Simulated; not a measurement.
# Band structure of Cu₃Au

Auricupride (Cu₃Au) (space group Pm3̄m, No. 221); a = 3.740 Å. These bands were calculated with the LDA functional (a plane-wave cutoff of 420 eV and 10 × 10 × 10 k-points). Dots are the computed points. Zero is the Fermi level.

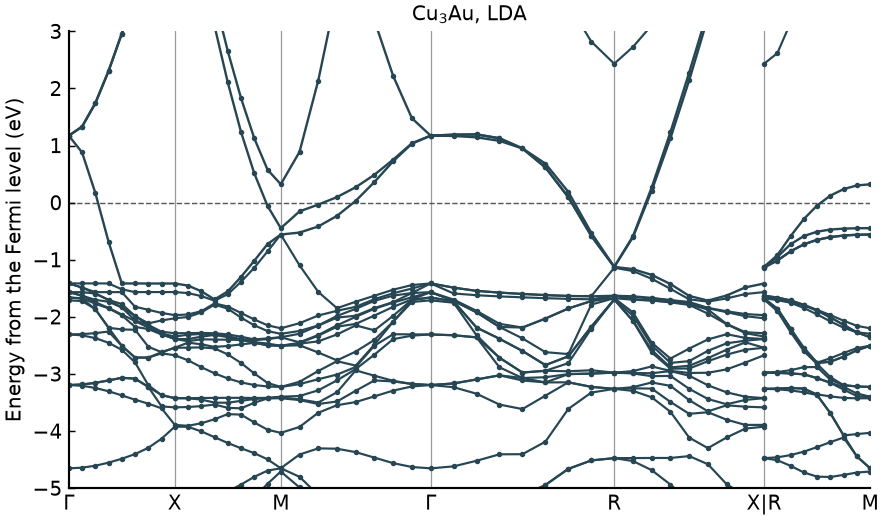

There is no gap: three bands pass through the Fermi level on the path. The lowest of them runs from −1.72 eV between X and R (about 38 % of the way from X) to 1.17 eV at Γ. Another, higher up, runs from −1.12 eV at R to 5.75 eV at X. No spin–orbit coupling is included, which for Au changes the bands noticeably.

Measured cost: 6.6 s on 4 threads of Intel Xeon Platinum 8259CL at 2.50GHz (Skylake/Cascade Lake), shared host (SCF, states at listed k-points, bands and DOS, LDA, Cu3Au, 4 atoms, k-mesh 10×10×10, cutoff 420 eV, dense mesh 12×12×12).
